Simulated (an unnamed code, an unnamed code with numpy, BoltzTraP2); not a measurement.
# MgTe: band edges, effective masses and transport, part 2 of 3

Wanted: the gap, valleys, effective masses and constant-relaxation-time transport of MgTe.

unnamed code; DFT LDA, scalar-relativistic, plane waves, PAW.

So far, gap on the ground-state mesh (eV): step 2 (a first look on a coarse mesh) 0.356; step 3 (relaxing cell and atoms, k-mesh 10×10×10, smearing width 0.02 eV) 0.390. The relaxed cell has a = 5.846 Å (conventional setting).

### Step 6. Search between mesh points

An extremum need not lie on a mesh point. Small steps around each candidate give slope and curvature, and a Newton step moves towards the true extremum.

Input file input.yaml:

```yaml
crystal:
  lattice:
    - [0.0, 2.9229072283, 2.9229072283]
    - [2.9229072283, 0.0, 2.9229072283]
    - [2.9229072283, 2.9229072283, 0.0]
  atoms:
    - { symbol: Mg, position: [0.0, 0.0, 0.0] }
    - { symbol: Te, position: [0.5, 0.5, 0.5] }
kpoints:
  mp_grid: { grid: [10, 10, 10] }
hamiltonian:
  xc: lda
scf:
  occupations: { method: gaussian, width: 0.01 }
  n_extra_bands: 8
output:
  eigenvalues: true
  eigenstates:
    kpoints:
      - [0.0, 0.05, -0.05]
      - [0.0, 0.071650635, -0.028349365]
      - [0.021650635, 0.05, -0.028349365]
      - [0.021650635, 0.071650635, -0.05]
      - [0.015309311, 0.065309311, -0.019381378]
      - [-0.015309311, 0.065309311, -0.05]
      - [0.015309311, 0.080618622, -0.034690689]
      - [-0.015309311, 0.05, -0.034690689]
      - [0.030618622, 0.065309311, -0.034690689]
      - [0.0, 0.034690689, -0.034690689]
      - [0.0, 0.028349365, -0.071650635]
      - [-0.021650635, 0.05, -0.071650635]
      - [-0.021650635, 0.028349365, -0.05]
      - [-0.015309311, 0.034690689, -0.080618622]
      - [0.015309311, 0.034690689, -0.05]
      - [-0.015309311, 0.019381378, -0.065309311]
      - [0.015309311, 0.05, -0.065309311]
      - [-0.030618622, 0.034690689, -0.065309311]
      - [0.0, 0.065309311, -0.065309311]
checkpoint:
  read: start.run
  write: ck
  compress: false
  write_wavefunctions: false
  write_every: 100000
```

Launch:

```console
$ dft run input.yaml --threads 2 --pin off --max-ram 5120MiB --backend cpu --events-out ev --progress --plain --runs-dir out
```

Numbers of over 12 decimals in the logs are rounded to 6 here.

The log of the run:

```text
[...]
Crystal: 2 atoms, lattice volume = 49.943 Å³
Basis set: ecut = 420 eV, 941 PW (Γ)
Bands: 21, of which v1, the nominal top of the filled ones, is band 13 counted from 1 (12 counted from 0)
Symmetry: 48 space group operations
[...]
k-points: 47 of 1000
[...]
SCF iter   3: F=-8730.499382 eV  HF=-8730.499382 eV  |F-HF|=2.96e-10  |Δ(HF+E_count)|=  4.89e-10  Δρ=5.76e-7  dr2=2.65e-10  ethr=4.30e-12  ⟨swp⟩=1.0  Hψ=2569  notcnv=0
SCF 1 converged in 3 iterations: F = -8730.499382 eV  dr2 = 2.65e-10
[...]
SCF converged after 3 iterations
Free energy (F): -8730.499382 eV
[...]
Internal energy: -8730.499382 eV  (E = F + TS)
E sigma→0 (E₀):  -8730.499382 eV
Fermi energy:    8.284292 eV
[...]
--- Band table (eV; the first three rows and the last of 47) ---
  k-point 0: bands = [... 9 lower, -3.6895, 8.0893, 8.0893, 8.0893, 10.4235, 14.1030, 14.1030, 14.1030, ... 4 higher]
  k-point 1: bands = [... 9 lower, -3.5998, 7.1793, 8.0230, 8.0230, 11.1058, 13.9363, 14.2666, 14.2666, ... 4 higher]
  k-point 2: bands = [... 9 lower, -3.3447, 5.6943, 7.8653, 7.8653, 11.5979, 13.8782, 13.8782, 14.3736, ... 4 higher]
  k-point 46: bands = [... 9 lower, -2.0356, 4.3255, 5.0014, 5.2393, 10.9623, 13.4659, 13.9817, 15.6995, ... 4 higher]
```

It took 1.2 s on 2 threads of Intel Xeon Platinum 8375C at 2.90GHz (Ice Lake), shared host; peak memory 0.35 GiB; 2.1 s of CPU time.

### Step 7. Search between mesh points

input.yaml, the sections that differ from step 6:

```yaml
output:
  eigenvalues: true
  eigenstates:
    kpoints:
      - [0.0, 0.065761782, -0.065761782]
      - [0.0, 0.07297866, -0.058544904]
      - [0.007216878, 0.065761782, -0.058544904]
      - [0.007216878, 0.07297866, -0.065761782]
      - [0.005103104, 0.070864886, -0.055555575]
      - [-0.005103104, 0.070864886, -0.065761782]
      - [0.005103104, 0.075967989, -0.060658678]
      - [-0.005103104, 0.065761782, -0.060658678]
      - [0.010206207, 0.070864886, -0.060658678]
      - [0.0, 0.060658678, -0.060658678]
      - [0.0, 0.058544904, -0.07297866]
      - [-0.007216878, 0.065761782, -0.07297866]
      - [-0.007216878, 0.058544904, -0.065761782]
      - [-0.005103104, 0.060658678, -0.075967989]
      - [0.005103104, 0.060658678, -0.065761782]
      - [-0.005103104, 0.055555575, -0.070864886]
      - [0.005103104, 0.065761782, -0.070864886]
      - [-0.010206207, 0.060658678, -0.070864886]
      - [0.0, 0.070864886, -0.070864886]
# crystal, kpoints, hamiltonian, scf, checkpoint: as in step 6
```

The log of the run:

```text
[...]
Crystal: 2 atoms, lattice volume = 49.943 Å³
Basis set: ecut = 420 eV, 941 PW (Γ)
Bands: 21, of which v1, the nominal top of the filled ones, is band 13 counted from 1 (12 counted from 0)
Symmetry: 48 space group operations
[...]
k-points: 47 of 1000
[...]
--- Band table (eV; the first three rows and the last of 47) ---
  k-point 0: bands = [... 9 lower, -3.6895, 8.0893, 8.0893, 8.0893, 10.4235, 14.1030, 14.1030, 14.1030, ... 4 higher]
  k-point 1: bands = [... 9 lower, -3.5998, 7.1793, 8.0230, 8.0230, 11.1058, 13.9363, 14.2666, 14.2666, ... 4 higher]
  k-point 2: bands = [... 9 lower, -3.3447, 5.6943, 7.8653, 7.8653, 11.5979, 13.8782, 13.8782, 14.3736, ... 4 higher]
  k-point 46: bands = [... 9 lower, -2.0356, 4.3255, 5.0014, 5.2393, 10.9623, 13.4659, 13.9817, 15.6995, ... 4 higher]
[key lines of the parts left out:]
SCF converged after 3 iterations
Free energy (F): -8730.499382 eV
Fermi energy:    8.284292 eV
```

It took 1.4 s on 2 threads; peak memory 0.38 GiB; 2.3 s of CPU time.

### Step 8. Effective masses

Central differences along 13 directions give the curvature at each extremum. Two step lengths are used, which the caption names.

input.yaml, the sections that differ from step 7:

```yaml
output:
  eigenvalues: true
  eigenstates:
    kpoints:
      - [0.0, -0.5, -0.5]
      - [0.0, -0.496278439, -0.496278439]
      - [0.003721561, -0.5, -0.496278439]
      - [0.003721561, -0.496278439, -0.5]
      - [0.002631541, -0.497368459, -0.494736918]
      - [-0.002631541, -0.497368459, -0.5]
      - [0.002631541, -0.494736918, -0.497368459]
      - [-0.002631541, -0.5, -0.497368459]
      [... 98 more points cut here ...]
# crystal, kpoints, hamiltonian, scf, checkpoint: as in step 7
```

The log of the run:

```text
[...]
Crystal: 2 atoms, lattice volume = 49.943 Å³
Basis set: ecut = 420 eV, 941 PW (Γ)
Bands: 21, of which v1, the nominal top of the filled ones, is band 13 counted from 1 (12 counted from 0)
Symmetry: 48 space group operations
[...]
k-points: 47 of 1000
[...]
SCF iter   3: F=-8730.499382 eV  HF=-8730.499382 eV  |F-HF|=2.96e-10  |Δ(HF+E_count)|=  4.89e-10  Δρ=5.76e-7  dr2=2.65e-10  ethr=4.30e-12  ⟨swp⟩=1.0  Hψ=2569  notcnv=0
SCF 1 converged in 3 iterations: F = -8730.499382 eV  dr2 = 2.65e-10
[...]
SCF converged after 3 iterations
Free energy (F): -8730.499382 eV
[...]
Internal energy: -8730.499382 eV  (E = F + TS)
E sigma→0 (E₀):  -8730.499382 eV
Fermi energy:    8.284292 eV
[...]
--- Band table (eV; the first three rows and the last of 47) ---
  k-point 0: bands = [... 9 lower, -3.6895, 8.0893, 8.0893, 8.0893, 10.4235, 14.1030, 14.1030, 14.1030, ... 4 higher]
  k-point 1: bands = [... 9 lower, -3.5998, 7.1793, 8.0230, 8.0230, 11.1058, 13.9363, 14.2666, 14.2666, ... 4 higher]
  k-point 2: bands = [... 9 lower, -3.3447, 5.6943, 7.8653, 7.8653, 11.5979, 13.8782, 13.8782, 14.3736, ... 4 higher]
  k-point 46: bands = [... 9 lower, -2.0356, 4.3255, 5.0014, 5.2393, 10.9623, 13.4659, 13.9817, 15.6995, ... 4 higher]
```

The job ended after 2.1 s (2 threads; peak memory 0.39 GiB; 3.9 s of CPU time).

This step gave:

```yaml
gap: 0.3851 eV
least_direct_gap_at_the_extrema: 2.333 eV
```

Principal masses from central differences at 0.008 and 0.03 1/Å; none where several bands meet, where no mass tensor could be fitted or where the gap at the point is too small for a parabola. Band extrema:

```csv
band,point,k1,k2,k3,valleys in the zone,degeneracy,E - E_VBM (eV),direct gap there (eV),m1 (m_e),m2 (m_e),m3 (m_e),DOS mass of one valley (m_e),conductivity mass (m_e),non-parabolicity (1/eV)
conduction,X,0,-0.5,-0.5,3,1,0.3851,2.333,0.165,0.165,0.459,0.232,0.21,-
valence,Γ-K 0.17,0,0.0645,-0.0645,12,1,0,3.108,0.183,0.634,7.29,0.946,0.418,-
```

Cartesian directions of the cell. Directional masses, by row:

```csv
band,point,branch from the edge,offset from the edge (eV),m along 100 (m_e),m along 010 (m_e),m along 001 (m_e),m along 110 (m_e),m along 101 (m_e),m along 011 (m_e),m along 111 (m_e)
conduction,X,1,0,0.459,0.165,0.165,0.243,0.243,0.165,0.21
valence,Γ-K 0.17,1,0,0.635,0.357,0.357,0.457,0.457,0.183,0.24
```

The band alignment (eV, zero at the valence-band maximum):

```csv
,energy (eV)
conduction X,0.39
valence Γ-K 0.17,0.00
```

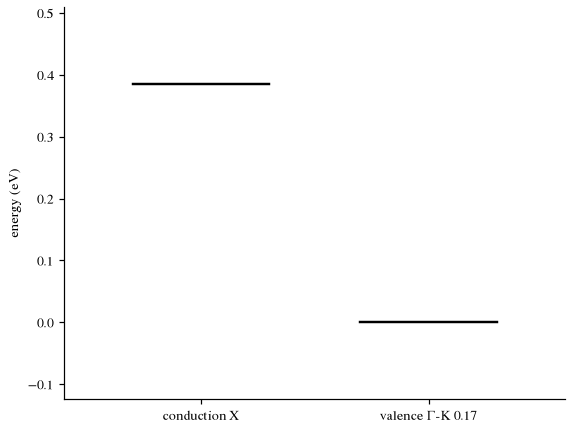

Band alignment.

The refined gap is 0.385 eV, 5 meV under the value on the ground-state mesh, which misses an extremum. Spin–orbit coupling is left out, and with these heavy atoms it can move the edges and change the masses.

### Step 9. Boltzmann transport at constant relaxation time

The bands are interpolated by star functions and summed on a fine mesh. With rigid bands and one relaxation time τ, the Seebeck coefficient is free of τ and the conductivities scale with it.

This step: DFT LDA, scalar-relativistic, plane waves, PAW (unnamed code with numpy post-processing).

This step gave:

* hole density-of-states mass at 300 K: 4.21 m_e, all valleys
* electron density-of-states mass at 300 K: 0.5 m_e, all valleys; rough where light
* gap used: 0.3851 eV

Rigid bands, constant relaxation time; rows that the mesh does not resolve are left out; x, y and z agree. Transport, by row, the first 40 of 48 rows:

```csv
T (K),"doping (cm^-3, + holes)",mu - E_VBM (eV),S x (uV/K),sigma/tau x (1/(Ω m s)),kappa_e/tau x (W/(m K s)),S² sigma/tau x (W/(m K² s)),"R_H, B along z (cm³/C)",Lorenz number (1e-8 V²/K²),conductivity mass (m_e),minority/majority carriers,mean S with tau ~ 1/DOS (uV/K)
300,-1.00e21,1.006,-17.3,9.10e19,6.63e14,2.73e10,-0.00561,2.43,0.309,2.80e-18,-6.8
300,-3.00e20,0.6902,-34.3,3.23e19,2.31e14,3.81e10,-0.0194,2.39,0.262,1.80e-12,-17.7
300,-1.00e20,0.5358,-66.9,1.20e19,8.09e13,5.35e10,-0.0582,2.25,0.236,2.20e-9,-40.6
300,-3.00e19,0.4461,-131,3.77e18,2.31e13,6.47e10,-0.194,2.04,0.224,2.30e-7,-96.7
300,-1.00e19,0.3983,-211,1.27e18,7.29e12,5.67e10,-0.583,1.91,0.221,4.40e-6,-170.8
300,-3.00e18,0.3601,-309,3.83e17,2.14e12,3.66e10,-1.94,1.86,0.221,6.40e-5,-265.8
300,-1.00e18,0.3297,-401.5,1.28e17,7.36e11,2.06e10,-5.82,1.92,0.22,6.30e-4,-357.7
300,-1.00e17,0.2707,-549,1.40e16,3.83e11,4.20e9,-51.3,9.16,-,0.058,-546.5
300,1.00e17,0.197,639.9,7.44e15,6.16e11,3.05e9,26,27.6,-,0.058,-195.8
300,1.00e18,0.1389,619.3,6.28e16,3.87e11,2.41e10,4.81,2.05,0.449,6.50e-4,534.7
300,3.00e18,0.1104,526.8,1.88e17,9.76e11,5.21e10,1.61,1.73,0.45,7.20e-5,464.6
300,1.00e19,0.0789,424,6.24e17,3.18e12,1.12e11,0.483,1.7,0.452,6.40e-6,365.2
300,3.00e19,0.0492,331.1,1.85e18,9.48e12,2.03e11,0.16,1.71,0.457,6.70e-7,275.1
300,1.00e20,0.0138,233,5.98e18,3.12e13,3.24e11,0.0471,1.74,0.472,5.10e-8,184.9
300,3.00e20,-0.0264,150.5,1.68e19,9.29e13,3.80e11,0.015,1.85,0.504,3.60e-9,118.3
300,1.00e21,-0.0991,75.1,4.99e19,3.17e14,2.82e11,0.00422,2.11,0.564,6.50e-11,60
600,-1.00e21,1.001,-34.7,9.05e19,1.30e15,1.09e11,-0.0056,2.39,0.311,1.90e-9,-13.5
600,-3.00e20,0.682,-67.8,3.19e19,4.34e14,1.46e11,-0.0194,2.27,0.265,3.00e-6,-36.7
600,-1.00e20,0.5205,-122.4,1.16e19,1.45e14,1.74e11,-0.0583,2.08,0.243,2.10e-4,-82.9
600,-3.00e19,0.4145,-204.2,3.65e18,4.77e13,1.52e11,-0.192,2.18,0.233,0.0053,-161.9
600,-1.00e19,0.3471,-265.9,1.33e18,3.49e13,9.38e10,-0.52,4.39,-,0.056,-242.5
600,-3.00e18,0.2987,-230.6,6.34e17,5.22e13,3.37e10,-0.936,13.7,-,0.34,-304.9
600,-1.00e18,0.2797,-154.7,5.07e17,6.29e13,1.21e10,-0.979,20.7,-,0.69,-324.1
600,-1.00e17,0.2708,-101.6,4.69e17,6.74e13,4.84e9,-0.925,23.9,-,0.96,-330.2
600,1.00e17,0.2688,-88.3,4.63e17,6.83e13,3.61e9,-0.905,24.6,-,0.96,-331.3
600,1.00e18,0.2599,-23.9,4.41e17,7.15e13,2.52e8,-0.784,27,-,0.69,-333.8
600,3.00e18,0.2416,124,4.34e17,7.27e13,6.68e9,-0.417,27.9,-,0.34,-324.7
600,1.00e19,0.1973,374.4,6.51e17,5.22e13,9.13e10,0.183,13.4,-,0.063,-161.2
600,3.00e19,0.1425,397,1.64e18,3.41e13,2.58e11,0.135,3.48,0.521,0.0077,189.3
600,1.00e20,0.0774,311.9,5.28e18,5.79e13,5.13e11,0.0441,1.83,0.534,6.60e-4,256.5
600,3.00e20,0.0112,222.8,1.54e19,1.61e14,7.65e11,0.0145,1.74,0.549,6.10e-5,189.2
600,1.00e21,-0.0846,131.8,4.83e19,5.54e14,8.38e11,0.00417,1.91,0.584,2.90e-6,107.7
900,-1.00e21,0.9925,-52,8.97e19,1.88e15,2.42e11,-0.00559,2.33,0.314,2.20e-6,-21.1
900,-3.00e20,0.6677,-98.3,3.13e19,6.14e14,3.02e11,-0.0193,2.18,0.27,4.90e-4,-57.7
900,-1.00e20,0.4953,-159.4,1.14e19,2.52e14,2.91e11,-0.0569,2.45,0.25,0.013,-117.3
900,-3.00e19,0.3817,-187.5,4.44e18,2.51e14,1.56e11,-0.139,6.28,-,0.16,-188.9
900,-1.00e19,0.3325,-133.7,3.00e18,3.31e14,5.36e10,-0.173,12.3,-,0.53,-222.3
900,-3.00e18,0.3139,-88,2.68e18,3.66e14,2.08e10,-0.168,15.1,-,0.82,-232.5
900,-1.00e18,0.3086,-72.1,2.62e18,3.75e14,1.36e10,-0.164,15.9,-,0.94,-234.9
900,-1.00e17,0.3062,-64.6,2.59e18,3.78e14,1.08e10,-0.161,16.2,-,0.99,-235.9
```

Mean of the diagonal. Seebeck coefficient against p-type doping:

```csv
p-type doping (cm^-3),300 K (μV/K),600 K (μV/K),900 K (μV/K)
1.0e17,640,-88.3,-62.9
1.0e18,619,-23.9,-55.2
3.0e18,527,124,-37.3
1.0e19,424,374,29.4
3.0e19,331,397,193
1.0e20,233,312,314
3.0e20,150,223,264
1.0e21,75.1,132,173
```

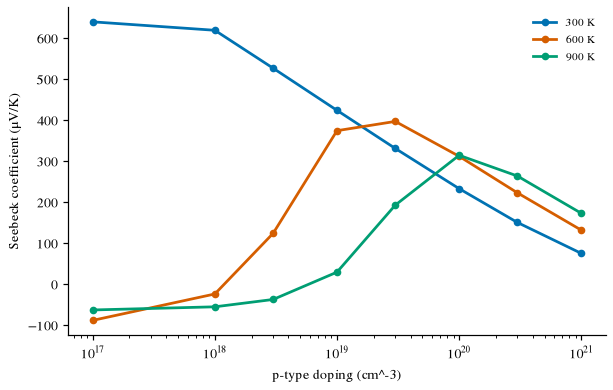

Seebeck coefficient, plotted against p-type doping.

The density of states by energy, zero at the valence-band maximum; read off at these points:

```csv
energy (eV),density of states (states/eV/cell)
-1.44,1.70
-1.40,1.69
-1.20,1.60
-1.00,1.52
-0.80,1.57
-0.60,1.54
-0.40,0.985
-0.20,0.762
0.00,0.14
0.20,0
0.40,0.016
0.60,0.0620
0.80,0.092
1.00,0.13
1.20,0.231
1.40,0.209
1.60,0.266
1.80,0.351
```

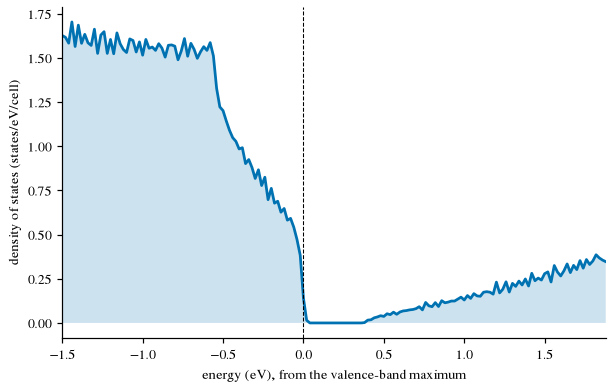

Density of states, plotted against energy.

The hot, lightly doped rows show conduction by both carriers. Its onset is set by the gap, which a semilocal level does not get right.

Settings: bands on 20×20×20 points, 1607 star functions (5 a point), sums on 120×120×120; no shift of the gap.

The thermal density-of-states mass of electrons, 0.5 mₑ, agrees with 0.48 mₑ from the curvature and the valley count.

(Part 2 of 3 ends here.)

[Launcher and loader lines and one remark on files are left out of these logs.]

[Logs are printed without paths, hosts, clocks, repeated set-up lines and the standing remarks that a program may print on its own settings, such as how far it seeks lower states.]

[Hosts, paths, dates, database ids (printed as entryN), source tags and the programs' standing remarks are cut or masked in the printed files.]
